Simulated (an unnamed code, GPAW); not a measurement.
**Cost against accuracy in the optics of TePtS (model structure)**

How far do the settings move the optical read-outs of TePtS (model structure)? The cell was made here by substitution or stacking, whether or not such a phase is known. The cell is first relaxed with the unnamed code.

Main program and level: GPAW 26.7.0; DFT, revPBE, plane-wave PAW (GPAW data sets), scalar-relativistic, RPA, optical limit.

## Step 1: Set-up

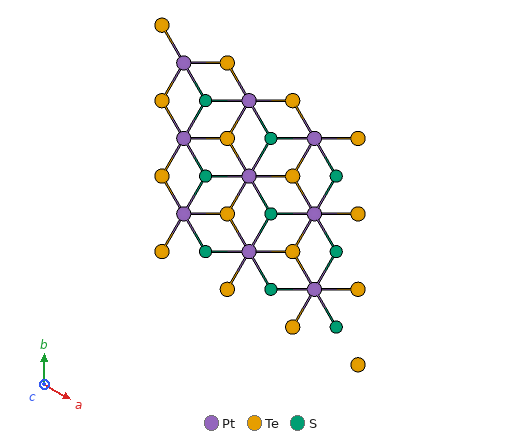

The starting structure, seen from above (platinum purple, tellurium orange, sulfur teal). 3×3×1 cells are drawn. Bonds to atoms that aren't drawn are left out. Some periodic images of atoms are drawn too.

The cell holds 3 atoms: 1 Pt, 1 Te and 1 S. Its edges and angles: a = 3.774 Å, b = 3.774 Å, c = 28.936 Å, α = 90.0°, β = 90.0°, γ = 120.0°. All Se replaced by S in a single layer of TePtSe. Vacuum lies along c. The height across the vacuum is the one that the program set for its solve, not the one typed.

## Step 2: Relaxation

The structure was built or cut out here, so it is relaxed before any spectrum is computed.

This step: DFT, revPBE, plane-wave PAW, default files, scalar-relativistic, relaxation (unnamed code).

input.yaml

```yaml
crystal:
  lattice:
    - [3.7737752473, -2.9e-09, 0.0]
    - [-1.8868876212, 3.2681852338, 0.0]
    - [0.0, 0.0, 18.65900517]
  atoms:
    - { symbol: Pt, position: [0.3333333333, 0.6666666667, 0.50311653] }
    - { symbol: Te, position: [0.0, 0.0, 0.4311888] }
    - { symbol: S, position: [0.6666666667, 0.3333333333, 0.5688112] }
  periodic: [true, true, false]
kpoints:
  mp_grid: { grid: [7, 7, 1] }
scf:
  occupations: { method: fermi_dirac, width: 0.05 }
hamiltonian:
  xc: revpbe
output:
  forces: true
  stress: true
relax:
  f_tol: 0.02
  max_steps: 50
  cell: {}
```

On the command line:

```console
$ dft run input.yaml --threads 1 --pin off --max-ram 4096MiB --backend cpu --events-out ev --progress --plain --runs-dir out
```

Numbers of over 12 decimals in the logs are rounded to 6 here.

The program printed:

```text
[...]
F+E_penalty+E_count = -20424.55528416 eV   max|allowed force component| = 5.098e-4 eV/Å   (the final SCF, on the basis selected at the relaxed cell)
  cell:  # Å, volume = 368.4629 Å³
    - [3.834545, -2.910636125099325e-9, 0]
    - [-1.917273, 3.320814, 0]
    - [0, 0, 28.935794]
  atoms:
    - { symbol: Pt, position: [0.333333, 0.666667, 0.325857] }
    - { symbol: Te, position: [-4.686863400718601e-19, -4.686863400718597e-19, 0.276397] }
    - { symbol: S, position: [0.666667, 0.333333, 0.367019] }
[key lines of the parts left out:]
SCF converged after 9 iterations
Free energy (F): -20424.555284 eV
Fermi energy:    -4.946389 eV
P = ½ c Tr σ = 0.0076 N/m
```

Run time: 55 s. Hardware: 1 thread of Arm Neoverse V1, shared host; peak memory 0.49 GiB.

With the open boundary the program solves in a cell lengthened to 28.9 Å along the normal; volumes below are of that cell.

Step by step:

```
step  energy less that of the first step (eV)  largest force component (eV/Å)  volume (Å³)
   1                                   0.0000                          1.4061       356.88
   2                                   0.0174                          1.3157       368.17
   3                                  -0.0999                          0.3225       368.72
   4                                  -0.1038                          0.0529       367.66
   5                                  -0.1040                          0.0077       368.03
   6                                  -0.1040                          0.0007       368.46
  7*                                  -0.1045                          0.0005       368.46
```

Relaxation steps marked * repeat the geometry before them on a plane-wave basis chosen anew for their cell, so energy and pressure can jump there. Relaxation step 2 was tried and not accepted.

Forces are held to the 6 operations that the run works with; a distortion that breaks them can't arise in this run.

| cell as run | before | after | change |
| --- | --- | --- | --- |
| a (Å) | 3.774 | 3.835 | +1.6 % |
| b (Å) | 3.774 | 3.835 | +1.6 % |

The atoms that moved most (Å, along periodic axes as changes of fractional coordinates times the final cell, across vacuum about the mean position):

```csv
atom,dx,dy,dz,length
Te2,0.000,0.000,-0.048,0.048
Pt1,0.000,0.000,0.041,0.041
S3,0.000,0.000,0.007,0.007
```

The relaxed structure:

```xyz
3
Lattice="3.8345 0.0000 0.0000 -1.9173 3.3208 0.0000 0.0000 0.0000 28.9358" Properties=species:S:1:pos:R:3
Pt    0.0000    2.2139    9.4289
Te    0.0000    0.0000    7.9978
S     1.9173    1.1069   10.6200
```

The relaxation ends with a largest force component of 5.1e-4 eV/Å.

## Step 3: Ground state

The self-consistent density comes first; it also tells whether there is a gap, which decides the occupations and the need for a Drude term.

This step: DFT, revPBE, plane-wave PAW (GPAW data sets), scalar-relativistic, ground state (GPAW 26.7.0).

The cell differs from the one that the last finished run ended in (c 28.936 → 18.659 Å).

gs.py

```python
from ase import Atoms
from ase.dft.bandgap import bandgap
from gpaw import GPAW, PW, FermiDirac

atoms = Atoms(['Pt', 'Te', 'S'],
              cell=[[3.834545381769, -0.000000002893, 0.000000000000],
                    [-1.917272688379, 3.320813714023, 0.000000000000],
                    [0.000000000000, 0.000000000000, 18.659005170000]],
              scaled_positions=[[0.333333333333, 0.666666666667, 0.506434277800],
                                [1.000000000000, 1.000000000000, 0.429733295500],
                                [0.666666666667, 0.333333333333, 0.570266704500]],
              pbc=[True, True, False])
atoms.calc = GPAW(mode=PW(400), xc='revPBE', kpts={'size': (7, 7, 1), 'gamma': True},
                  occupations=FermiDirac(0.05), maxiter=150, txt='gs.txt')
print('energy (eV)', atoms.get_potential_energy())
print('Fermi level (eV)', atoms.calc.get_fermi_level())
print('valence electrons', atoms.calc.get_number_of_electrons())
print('gap (eV)', bandgap(atoms.calc, output=None)[0])
print('direct gap (eV)', bandgap(atoms.calc, direct=True, output=None)[0])
atoms.calc.write('gs.gpw')
```

On the command line:

```console
$ OMP_NUM_THREADS=1 python gs.py
```

The program printed:

```text
__  _  _
 | _ |_)|_||  |
 |__||  | ||/\| - 26.7.0

Versions:
  Python: 3.12.14
  ASE:    3.29.0
  Numpy:  2.5.5
  Scipy:  1.18.1
  Libxc:  7.0.0

Input parameters:
  mode=PW(ecut=400.0),
  kpts=MonkhorstPack(size=(7, 7, 1), gamma=True),
  maxiter=150,
  occupations=Occupations(name='fermi-dirac', width=0.05, fixmagmom=False),
  xc=XC(name='revPBE')

Diagonalizing LCAO Hamiltonian
Converting LCAO to pw mode

[...]
|         18 |         3.391 |     0.000 |
|         19 |         3.752 |     0.000 |

Gap: 0.991 eV
Transition (v -> c):
  (s=0, k=2, n=13, [0.29, -0.14, 0.00]) -> (s=0, k=6, n=14, [0.43, 0.29, 0.00])
Direct/indirect transitions are different
Direct gap: 1.401 eV
Transition at: (s=0, k=2, n=13, [0.29, -0.14, 0.00])
vacuum-level: 3.480  # V

--- standard output ---
energy (eV) -13.489778
Fermi level (eV) -1.462840
valence electrons 28.0
gap (eV) 0.990913
direct gap (eV) 1.401158
[key lines of the parts left out:]
Converged in 16 steps
Free energy:     -13.489786
dipole moment: (-25.186938, 14.541624, -0.145503)  # |e|*Ang
```

This step gave:

```
energy                 : -13.49 eV
Fermi energy           : -1.463 eV
gap on the k-mesh      : 0.9909 eV
direct gap on the mesh : 1.401 eV
electrons              : 28
```

There is a gap, 0.99 eV on this mesh (points off the mesh can give less), so no carriers' term is needed.

## Step 4: Bands for the response

The response needs many more empty bands than the density does.

This step: DFT, revPBE, plane-wave PAW (GPAW data sets), scalar-relativistic, bands at fixed density (GPAW 26.7.0).

nscf.py

```python
from ase.dft.bandgap import bandgap
from gpaw import GPAW, FermiDirac

calc = GPAW('gs.gpw').fixed_density(kpts={'size': (24, 24, 1), 'gamma': True}, nbands=59, convergence={'bands': 53},
                                    occupations=FermiDirac(0.001), txt='nscf.txt')
print('gap (eV)', bandgap(calc, output=None)[0])
print('direct gap (eV)', bandgap(calc, direct=True, output=None)[0])
print('top band over the Fermi level (eV)', min(calc.get_eigenvalues(kpt=k)[52] for k in range(len(calc.get_ibz_k_points()))) - calc.get_fermi_level())
calc.write('full.gpw', mode='all')
```

On the command line:

```console
$ OMP_NUM_THREADS=1 python nscf.py
```

The program printed:

```text
Diagonalizing LCAO Hamiltonian
Converting LCAO to pw mode
convergence criteria:
- Maximum integral of absolute [eigenst]ate change: 4e-08 eV^2 / valence electron
maximum number of iterations: 150

SCF iterations
|iter     |      energy | eigst |  dens |
|iter:   1||             | +3.43 |       |
|iter:   2||             | +2.06 |       |
|iter:   3||             | +1.11 |       |
[...]
|iter:  13||             | -6.42 |       |
|iter:  14||             | -6.95 |       |
|iter:  15||             | -7.40c|       |
SCF steps: 15
  __  _  _
 | _ |_)|_||  |
 |__||  | ||/\| - 26.7.0

Versions:
  Python: 3.12.14
  ASE:    3.29.0
  Numpy:  2.5.5
  Scipy:  1.18.1
  Libxc:  7.0.0

Input parameters:
  mode=PW(ecut=400.0),
  convergence={'bands': 53},
  gpts=array([18, 18, 90]),
  kpts=MonkhorstPack(size=(24, 24, 1), gamma=True),
  maxiter=150,
  nbands=59,
  occupations=Occupations(name='fermi-dirac', width=0.001, fixmagmom=False),
  parallel={},
  xc=XC(name='revPBE')

--- standard output ---
gap (eV) 0.913421
direct gap (eV) 1.227095
top band over the Fermi level (eV) 17.475196
```

Read-outs, printed or worked out from the files:

* gap on the k-mesh: 0.9134 eV
* direct gap on the mesh: 1.227 eV

## Step 5: Dielectric function, RPA

Local fields let the induced charge screen the field inside the cell, which as a rule lowers ε, most along directions where the density is uneven.

This step: DFT, revPBE, plane-wave PAW (GPAW data sets), scalar-relativistic, RPA, optical limit (GPAW 26.7.0).

df.py

```python
from gpaw.response.df import DielectricFunction

df = DielectricFunction('full.gpw', frequencies={'type': 'nonlinear', 'domega0': 0.03, 'omega2': 8},
                        ecut=50,
                        eta=0.05,
                        nbands=53,
                        truncation='2D',
                        txt='df.txt')
for direction in ['x', 'z']:
    df.get_polarizability(xc='RPA', direction=direction, filename=f'df_{direction}.csv')
```

On the command line:

```console
$ OMP_NUM_THREADS=1 python df.py
```

The program printed:

```text
Using integrator: PointIntegrator
NonLinearFrequencyDescriptor(from 0.000 to 72.933 eV, 510 points)
Nonperiodic BCs:  [False False  True]
Using integrator: PointIntegrator
NonLinearFrequencyDescriptor(from 0.000 to 72.933 eV, 510 points)
Nonperiodic BCs:  [False False  True]

Calculating chi0 body with:
    Ground state adapter containing:
    Number of spins: 1
    Number of kpoints: 576
    Number of irreducible kpoints: 61
    Number of completely occupied states: 14
    Number of partially occupied states: 14

    Linear response parametrization:
    q_c: [0.0, 0.0, 0.0]
[...]
Calculating chi0 optical extensions with:
    Ground state adapter containing:
    Number of spins: 1
    Number of kpoints: 576
    Number of irreducible kpoints: 61
    Number of completely occupied states: 14
    Number of partially occupied states: 14

    Linear response parametrization:
    Number of frequency points: 510
    Planewave cutoff: 50.0
    Number of bands: 53
    Number of planewaves: 189
    Broadening (eta): 0.05
Integrating chi0 head and wings.

Symmetries of q_c:
    Direct symmetries (Uq -> q): 6
    Indirect symmetries (TUq -> q): 6
In total 12 allowed symmetries.

61 groups of equivalent kpoints. 89.409722% reduction.

Integral kind: spectral function wings
```

This step gave:

```
static polarisability along x : 7.896 Å
```

The absorbance of the free sheet, E ∥ x has structure finer than the step of the table below, so its rows give means over 1 eV, whole bins alone (the curve runs from 0 to 17.4 eV). Peaks (eV: height): 1.7: 11.3, 2.7: 12.9, 3.0: 12.9, 3.6: 8.68, 6.0: 16.5, 6.8: 14.6, 11.1: 9.81.

Sum at mesh points, not converged in k; values under the direct gap are tails of Lorentzian lines. Absorbance of the free sheet, E ∥ x against photon energy; means over each step:

| photon energy (eV) | absorbance of the free sheet, E ∥ x (%) |
| --- | --- |
| 1 | 2.66 |
| 2 | 9.36 |
| 3 | 10.1 |
| 4 | 6.82 |
| 5 | 6.95 |
| 6 | 14.0 |
| 7 | 8.98 |
| 8 | 5.03 |
| 9 | 5.60 |
| 10 | 5.79 |
| 11 | 8.07 |
| 12 | 6.86 |
| 13 | 5.96 |
| 14 | 4.94 |
| 15 | 4.79 |
| 16 | 4.18 |

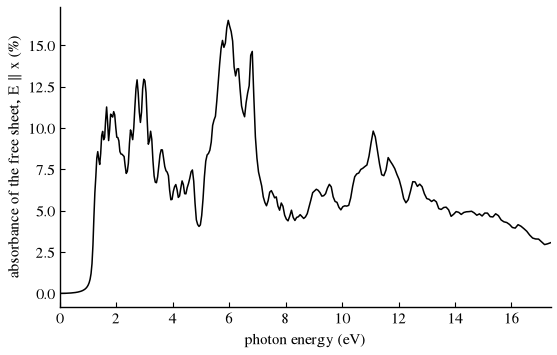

Absorbance of the free sheet, E ∥ x against photon energy.

## Step 6: Local-field cutoff, 20 eV

Local fields come from the short-wavelength part of the response; the cutoff sets how many plane waves describe it.

df.py

```python
from gpaw.response.df import DielectricFunction

df = DielectricFunction('full.gpw', frequencies={'type': 'nonlinear', 'domega0': 0.03, 'omega2': 8},
                        ecut=20,
                        eta=0.05,
                        nbands=53,
                        truncation='2D',
                        txt='df.txt')
for direction in ['z']:
    df.get_polarizability(xc='RPA', direction=direction, filename=f'df_{direction}.csv')
```

On the command line:

```console
$ OMP_NUM_THREADS=1 python df.py
```

The program printed:

```text
Using integrator: PointIntegrator
NonLinearFrequencyDescriptor(from 0.000 to 72.933 eV, 510 points)
Nonperiodic BCs:  [False False  True]
Using integrator: PointIntegrator
NonLinearFrequencyDescriptor(from 0.000 to 72.933 eV, 510 points)
Nonperiodic BCs:  [False False  True]

Calculating chi0 body with:
    Ground state adapter containing:
    Number of spins: 1
    Number of kpoints: 576
    Number of irreducible kpoints: 61
    Number of completely occupied states: 14
    Number of partially occupied states: 14

    Linear response parametrization:
    q_c: [0.0, 0.0, 0.0]
[...]
Calculating chi0 optical extensions with:
    Ground state adapter containing:
    Number of spins: 1
    Number of kpoints: 576
    Number of irreducible kpoints: 61
    Number of completely occupied states: 14
    Number of partially occupied states: 14

    Linear response parametrization:
    Number of frequency points: 510
    Planewave cutoff: 20.0
    Number of bands: 53
    Number of planewaves: 55
    Broadening (eta): 0.05
Integrating chi0 head and wings.

Symmetries of q_c:
    Direct symmetries (Uq -> q): 6
    Indirect symmetries (TUq -> q): 6
In total 12 allowed symmetries.

61 groups of equivalent kpoints. 89.409722% reduction.

Integral kind: spectral function wings
```

The local-field cutoff is low, so local fields may not be converged.

The Im polarisability per area has structure finer than the step of the table below, so its rows give means over 1 eV, whole bins alone (the curve runs from 0 to 17.4 eV). Peaks (eV: height): base run 12.1: 0.278, 17.2: 0.471; local-field cutoff, 20 eV 12.1: 0.256, 17.2: 0.491.

The runs together. Table of Im polarisability per area by photon energy; means over each step:

```
photon energy (eV)  base run (Å)  local-field cutoff, 20 eV (Å)
                 1       0.00344                        0.00372
                 2        0.0404                         0.0405
                 3        0.0300                         0.0287
                 4        0.0474                         0.0479
                 5        0.0490                         0.0478
                 6         0.107                          0.104
                 7         0.107                          0.106
                 8         0.138                          0.135
                 9         0.128                          0.118
                10         0.159                          0.144
                11         0.165                          0.152
                12         0.234                          0.217
                13         0.255                          0.223
                14         0.231                          0.206
                15         0.248                          0.243
                16         0.363                          0.359
```

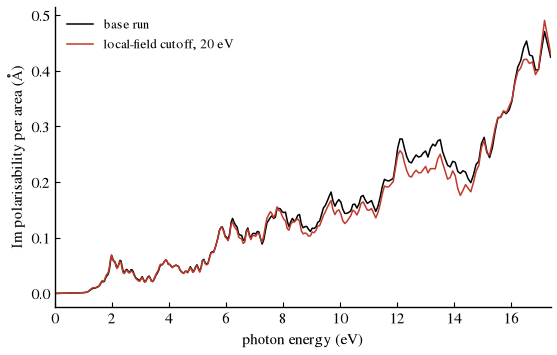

Im polarisability per area against photon energy.

## Step 7: Another setting tried

In this try the input is made faulty on purpose, to show what that does.

df.py

```python
from gpaw.response.df import DielectricFunction

df = DielectricFunction('full.gpw', frequencies={'type': 'nonlinear', 'domega0': 0.03, 'omega2': 8},
                        ecut=50,
                        eta=0.05,
                        nbands=53,
                        txt='df.txt')
for direction in ['z']:
    df.get_dielectric_function(xc='RPA', direction=direction, filename=f'df_{direction}.csv')
```

On the command line:

```console
$ OMP_NUM_THREADS=1 python df.py
```

The program printed:

```text
Using integrator: PointIntegrator
NonLinearFrequencyDescriptor(from 0.000 to 72.933 eV, 510 points)
Nonperiodic BCs:  [False False  True]
Using integrator: PointIntegrator
NonLinearFrequencyDescriptor(from 0.000 to 72.933 eV, 510 points)
Nonperiodic BCs:  [False False  True]

Calculating chi0 body with:
    Ground state adapter containing:
    Number of spins: 1
    Number of kpoints: 576
    Number of irreducible kpoints: 61
    Number of completely occupied states: 14
    Number of partially occupied states: 14

    Linear response parametrization:
    q_c: [0.0, 0.0, 0.0]
    Number of frequency points: 510
    Planewave cutoff: 50.0
    Number of bands: 53
    Number of planewaves: 189
    Broadening (eta): 0.05

Integrating chi0 body.

Symmetries of q_c:
    Direct symmetries (Uq -> q): 6
    Indirect symmetries (TUq -> q): 6
In total 12 allowed symmetries.

61 groups of equivalent kpoints. 89.409722% reduction.

Integral kind: spectral function

Calculating chi0 optical extensions with:
    Ground state adapter containing:
    Number of spins: 1
    Number of kpoints: 576
    Number of irreducible kpoints: 61
    Number of completely occupied states: 14
    Number of partially occupied states: 14

    Linear response parametrization:
    Number of frequency points: 510
    Planewave cutoff: 50.0
    Number of bands: 53
    Number of planewaves: 189
    Broadening (eta): 0.05
Integrating chi0 head and wings.

Symmetries of q_c:
    Direct symmetries (Uq -> q): 6
    Indirect symmetries (TUq -> q): 6
In total 12 allowed symmetries.

61 groups of equivalent kpoints. 89.409722% reduction.

Integral kind: spectral function wings
```

The run finished. A setting was moved off its sound value on purpose, so it serves as a test and not as the result.

The fault put into the input: no Coulomb truncation for a sheet.

The base run's input doesn't have this fault.

[end of part 1 of 2]

[Machine, clock and banner lines and Python warnings are left out of the logs.]

[Logs are printed without paths, hosts, clocks, repeated set-up lines and the standing remarks that a program may print on its own settings, such as how far it seeks lower states.]

[Hosts, paths, dates, database ids (printed as entryN), source tags and the programs' standing remarks are cut or masked in the printed files.]
